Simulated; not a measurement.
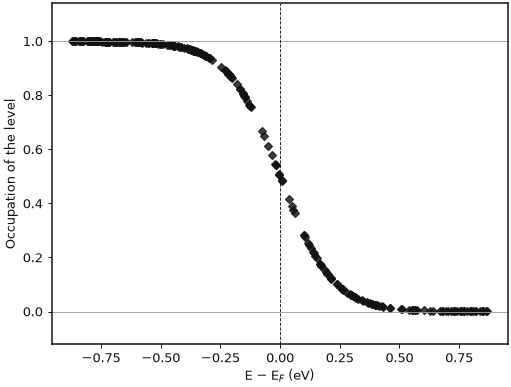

Occupations of the one-electron levels of the k mesh against their energy, from a run on CoMo₂S₄, space group C2/m, 7 atoms in the cell, with the program.

> Name the smearing function and its width.

Fermi-Dirac smearing with a width of 0.11 eV. The occupations stay between 0 and 1 and have long exponential tails; the slope at the Fermi level is 1/(4 × width).

Timing: the run behind this (7 atoms in its input) needed 2.3 min of wall time on one thread of Arm Neoverse V1, with a peak memory of 0.88 GiB. The host was shared, so the time is rough. The program was a development build.
